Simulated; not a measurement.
# Run report: ZrZn, single-point calculation

- system: ZrZn (Pm-3m, 2 atoms in the cell)
- method: DFT r2SCAN, scalar-relativistic, plane waves, PAW, no spin polarisation

The structure derives from an entry of the Crystallography Open Database. It belongs to a series of runs on one base structure; here: strain +0.025 along x and y, +0.025 along z, atoms carried along. Figures and captions count atoms from 1; the log counts them from 0 in places.

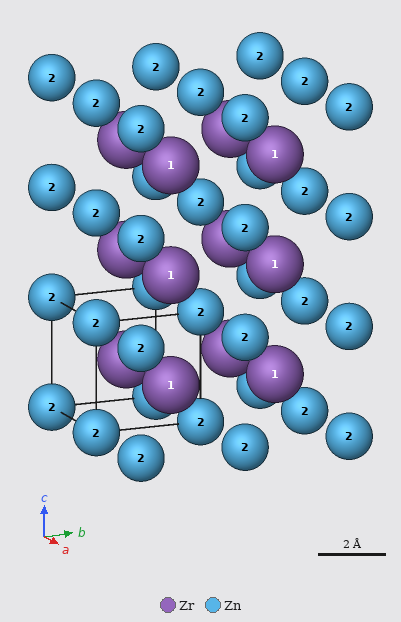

Fig. 1: The structure (spheres-only view of the cell of the calculation, repeated 2 × 2 × 3, seen slightly off an axis; atoms are numbered from 1 in the order of the input). An atom can appear more than once, as a periodic image.

Input file:
```yaml
crystal:
  lattice:
    - [3.4194, 0.0, 0.0]
    - [0.0, 3.4194, 0.0]
    - [0.0, 0.0, 3.4194]
  atoms:
    - { symbol: Zr, position: [0.5, 0.5, 0.5] }
    - { symbol: Zn, position: [0.0, 0.0, 0.0] }
basis:
  ecutwfc: 500
kpoints:
  mp_grid: { grid: [14, 14, 14] }
hamiltonian:
  xc: r2scan
scf:
  occupations: { method: gaussian, width: 0.15 }
output:
  forces: true
  stress: true
  eigenvalues: true
  write_density: true
  write_potential: true
  elf: true
  volumetric_format: npy
```

Run on 1 thread of Arm Neoverse V1, 24 GiB of memory available, shared host.

Launched with:
```bash
dft run input.yaml --threads 1 --pin off --max-ram 2560MiB --backend cpu --events-out ev --progress --plain --runs-dir out
```

Log:
```
Engine: dft, aarch64-unknown-linux-gnu
Pseudopotentials: kind: paw
Pseudopotential: Zr, paw, valence charge 12, recommended cutoff 500 eV (meta_gga), Zr.paw
Pseudopotential: Zn, paw, valence charge 12, recommended cutoff 500 eV (meta_gga), Zn.paw
Functional definition: r2SCAN
  parameter k0 = 0.174
  parameter k1 = 0.065
  parameter a1 = 4.9479
  exchange = r2scan_x(k0 = k0, k1 = k1, a1 = a1)
  correlation = r2scan_c
Crystal: 2 atoms, lattice volume = 39.981 Å³
Basis set: ecut = 500 eV, 1021 PW (Γ), exchange–correlation on 100×100×100 points (64 copies of the dense FFT grid, shifted against one another)
Bands: 16, of which v1, the nominal top of the filled ones, is band 12 counted from 1 (11 counted from 0)
Symmetry: 48 space group operations
Space group: Pm-3m (ITA 221), of the structure as read, at distance tolerance 3.4e-5 Å
k-points: 120 of 2744
Non-local potential: Zr, projectors of the file, l = 0: 3, l = 1: 2, l = 2: 2, l = 3: 2
Non-local potential: Zn, projectors of the file, l = 0: 2, l = 1: 2, l = 2: 3, l = 3: 1
PAW form: soft (Blöchl's): semilocal exchange-correlation on the pseudo side does not see the compensation charge
PAW frozen core: Zr, regenerated for the run's functional (the file was generated under x = pbe(κ = 0.804, μ = 0.2195149727645171), c = pbe(β = 0.06672455060314922))
PAW frozen core: Zn, regenerated for the run's functional (the file was generated under x = pbe(κ = 0.804, μ = 0.2195149727645171), c = pbe(β = 0.06672455060314922))
PAW one-centre angular grid: Zr, 590 points (default); XC on 160 Gauss nodes
PAW one-centre angular grid: Zn, 590 points (default); XC on 261 of its mesh's 2673 points in the sphere
Initial density: superposition of atomic densities (neutral atoms: chi_scale 0, normalization atom), corrected by the library's trained network
Initial wavefunctions: pseudopotential atomic-orbital guess
Functional: x = r2scan, c = r2scan; τ floored in thin density (d = 2e-4 eV/Å³)
SCF iter   1: F=—  HF=-7521.268344 eV  |F-HF|=—  |Δ(HF+E_count)|=         —  Δρ=1.72e-2  dr2=9.73e-2  dr2_τ=5.72e-3  ethr=1.77e-3  ⟨swp⟩=5.0  Hψ=9540  notcnv=0
preconditioner: auto → none  [metal: Δε(μ)=0.008 eV  Ē_g=8.336 eV  σ=0.150 eV  W_gap=0.03  n_scr=6 (ndim 8)  ℏωp=23.5 eV  f_vac=0.000  D(μ)=0.50/eV (n_scr^D=0)  sad-step TF]
SCF iter   2: F=—  HF=-7521.267772 eV  |F-HF|=—  |Δ(HF+E_count)|=   5.72e-4  Δρ=4.46e-3  dr2=9.67e-3  dr2_τ=8.07e-4  ethr=4.05e-4  ⟨swp⟩=2.0  Hψ=4304  notcnv=0
SCF iter   3: F=—  HF=-7521.262475 eV  |F-HF|=—  |Δ(HF+E_count)|=   5.30e-3  Δρ=2.89e-3  dr2=1.35e-3  dr2_τ=5.90e-4  ethr=4.03e-5  ⟨swp⟩=2.0  Hψ=3367  notcnv=0
SCF iter   4: F=—  HF=-7521.262688 eV  |F-HF|=—  |Δ(HF+E_count)|=   2.14e-4  Δρ=1.31e-3  dr2=2.79e-4  dr2_τ=1.55e-5  ethr=5.61e-6  ⟨swp⟩=2.5  Hψ=2768  notcnv=0
SCF iter   5: F=—  HF=-7521.262855 eV  |F-HF|=—  |Δ(HF+E_count)|=   1.67e-4  Δρ=2.64e-4  dr2=1.41e-5  dr2_τ=1.37e-6  ethr=1.16e-6  ⟨swp⟩=2.7  Hψ=3485  notcnv=0
SCF iter   6: F=—  HF=-7521.262871 eV  |F-HF|=—  |Δ(HF+E_count)|=   1.53e-5  Δρ=2.73e-5  dr2=2.15e-7  dr2_τ=1.26e-8  ethr=5.87e-8  ⟨swp⟩=2.7  Hψ=3164  notcnv=0
SCF iter   7: F=-7521.262871 eV  HF=-7521.262871 eV  |F-HF|=1.80e-9  |Δ(HF+E_count)|=   1.42e-7  Δρ=4.85e-6  dr2=4.30e-9  dr2_τ=4.62e-10  ethr=4.17e-10  ⟨swp⟩=9.0  Hψ=13753  notcnv=0
SCF 1 converged in 7 iterations: F = -7521.262871 eV  dr2 = 4.30e-9
  greatest PAW one-centre occupation: 0.989 electrons in one spin orbital (limit 2), on the Zr atom at site 0 (counted from 0), in its partial waves of l = 0
SCF converged after 7 iterations
Free energy (F): -7521.262871 eV
Harris-Foulkes:  -7521.262871 eV  (|F-HF|=1.80e-9)
Internal energy: -7521.257383 eV  (E = F + TS)
E sigma→0 (E₀):  -7521.260127 eV
Entropy (-TS):   -0.005488 eV (-2.744 meV/atom)
Fermi energy:    12.017615 eV
--- Per-component energies (eV) ---
  E_band       = -69.159152
  E_kinetic    = 459.464604
  E_local      = -2250.824808  (includes V_loc(G=0)·N_el)
  E_nonlocal   = 690.950956
  E_hartree    = 880.662320
  E_xc         = -279.285685
  E_vxc        = -264.477056  (∫ρ·V_xc dr)
  E_paw        = -4815.019841  (= ΣΔE_a)
  E_vpaw       = -481.269606  (= ΣTr[D̂ρ^β])
  E_aug_tail   = -0.000022  (compensation charges beyond the density's cutoff)
  E_vtau       = 15.669715  (kinetic-family band-sum trace: ∫τ·v_τ [+ j·A + Jᵃ·Aᵃ] dr)
  E_ewald      = -2206.857546
  E_core_change = -0.347360  (= ΣΔE_core)
  E_smearing   = -0.005488  (= −TS)
  E_closure    = -0.000000  (closes the sum)
  Σ components = -7521.262871   (vs F -7521.262871, Δ=0.00e0)
--- Forces (eV/Å), atoms counted from 1 ---
  atom   1  Zr     0.00000000    -0.00000000    -0.00000000
  atom   2  Zn    -0.00000000     0.00000000    -0.00000000
  max |Σ_I F_I| component: 2.51e-29 eV/Å
--- Stress (GPa, compression-positive) ---
       -8.165128      -0.000000       0.000000
       -0.000000      -8.165128       0.000000
       -0.000000       0.000000      -8.165128
  P = ⅓ Tr σ = -8.1651 GPa (-81.651 kbar)
--- Band table (eV; the first three rows and the last of 120) ---
  k-point 0: bands = ["-38.8374", "-16.0001", "-16.0001", "-16.0001", "4.0180", "4.6213", "4.6213", "4.9434", "4.9434", "4.9434", "11.1362", "11.1362", "15.4585", "15.4585", "15.4585", "17.4457"]
  k-point 1: bands = ["-38.8362", "-16.0160", "-15.9988", "-15.9988", "4.1022", "4.6271", "4.6353", "4.9410", "4.9410", "4.9450", "11.1417", "11.1507", "15.1621", "15.1621", "15.4618", "17.1126"]
  k-point 2: bands = ["-38.8330", "-16.0605", "-15.9951", "-15.9951", "4.3471", "4.6433", "4.6787", "4.9342", "4.9342", "4.9495", "11.1076", "11.1923", "14.5920", "14.5920", "15.4711", "16.4405"]
  k-point 119: bands = ["-38.7685", "-16.2318", "-16.2318", "-16.2318", "4.7876", "4.7876", "4.7876", "5.1119", "5.1119", "9.4661", "9.4661", "9.4661", "12.3603", "16.6688", "16.6688", "17.4974"]
```

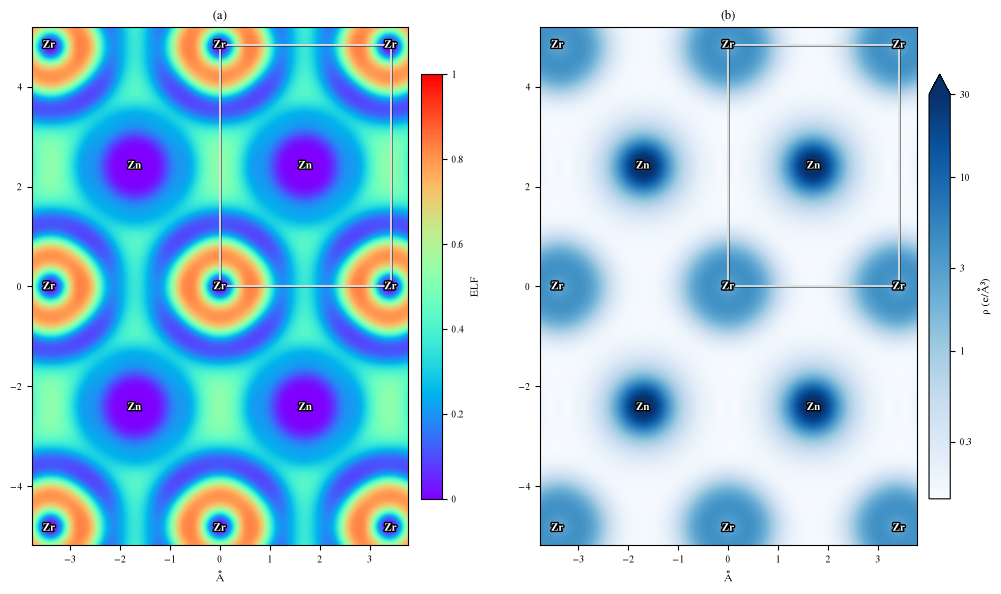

Fig. 2: (a) ELF; (b) valence charge density (pseudo) on the (011) plane of the conventional cell. Zr–Zn (2.96 Å): ρ at the midpoint is about 0.17 e/Å³; the ELF is about 0.20 at the midpoint (no localised pair between them). Away from the nuclei the density in this plane falls to 0.14 e/Å³ at its lowest. The strong features right at Zr lie inside the PAW spheres (semicore, d or f shells) and say nothing about bonding. Core electrons are frozen (PAW), so the fields are smoothed inside the atomic spheres.

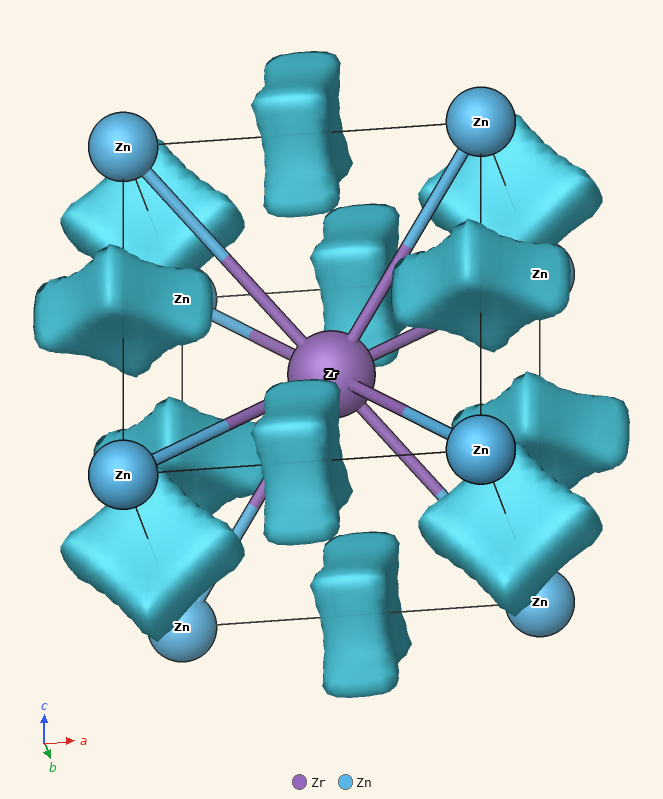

Fig. 3: Isosurface of the ELF at 0.45 (cyan), seen at an oblique angle. Only the valence region is drawn (cores and ρ < 0.01 e/Å³ removed). Sticks mark near contacts. The outline is the cell set on symmetry axes. Values along the shortest contacts: Zr–Zn (2.96 Å): the ELF is about 0.20 at the midpoint (no shared electron pair).

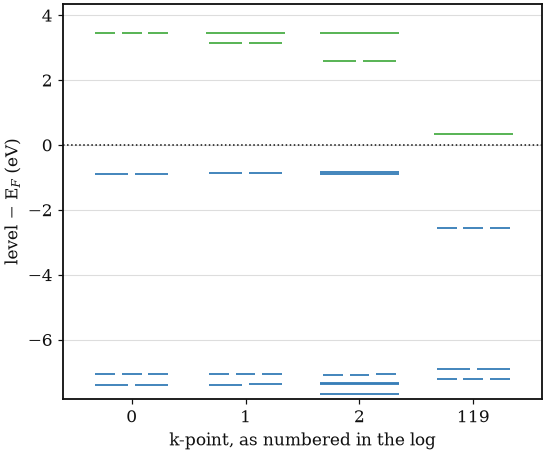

Fig. 4: Kohn–Sham levels near the Fermi level (dotted) at the few k-points that the log prints; levels within 0.02 eV of each other stand side by side. The system is metallic on the full mesh.

Results in brief:

```json
{"quantity": "outcome", "value": "converged"}
{"quantity": "space group (tolerance 0.01 Å)", "value": "Pm-3m (221)"}
{"quantity": "electrons treated", "value": "24"}
{"quantity": "free energy", "value": "−7521.2629 eV"}
{"quantity": "Fermi energy", "value": "12.018 eV"}
{"quantity": "gap on the k-point mesh", "value": "none (metallic)"}
{"quantity": "pressure", "value": "−8.17 GPa"}
{"quantity": "largest force (length of the vector)", "value": "under 0.001 eV/Å"}
{"quantity": "wall time", "value": "16 s"}
{"quantity": "peak memory", "value": "0.43 GiB"}
```

The cell is under a tension of 8.2 GPa at this level, so it is not at its equilibrium volume.
